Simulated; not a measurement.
# The band structure of SrAl₂Si₂ with a Al vacancy

SrAl₂Si₂ (space group P3̄m1) with one Al atom missing from a supercell that would hold 20 atoms, 8 of them Al. The shading is the changed cell's spectral weight at each wave vector k of the small cell; thin lines are the bands of the unchanged one, joined by number, so that crossings can look like narrow gaps. For this picture levels are drawn 160 meV wide (full width at half height); dark means much weight. Calculated with the LDA functional (a plane-wave cutoff of 420 eV and 6 × 6 × 6 k-points). Zero is the Fermi level.

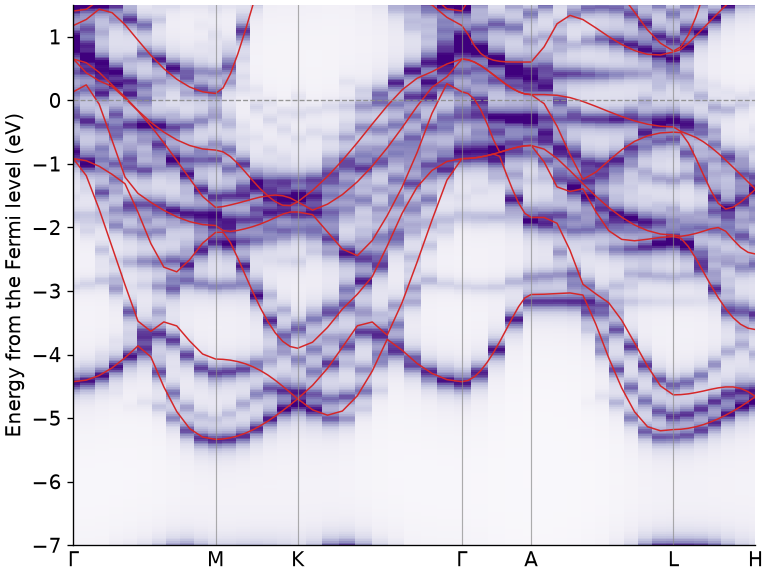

The thin lines are moved up by 0.35 eV to bring them onto the weight. Below the Fermi level, down to −5.0 eV, 8 % of the weight still sits in levels that hold at least 0.8 of a state (levels at one energy counted together); 56 % is spread over levels that hold less than half. So the vacancy mixes the small cell's wave vectors strongly. One arrangement in one small supercell stands for many here, so single split levels mean little. Spin–orbit coupling is left out.

Run times and hardware (LDA, cutoff 420 eV), all on 4 threads of Intel Xeon Platinum 8488C (Sapphire Rapids), shared host:

| run | formula | atoms | k-mesh | dense mesh | wall time |
| --- | --- | --- | --- | --- | --- |
| SCF, bands and DOS | SrAl2Si2 | 5 | 12×12×6 | 18×18×8 | 7.7 s |
| SCF, states at listed k-points and DOS | Sr4Al7Si8 | 19 | 6×6×6 | – | 76 s |
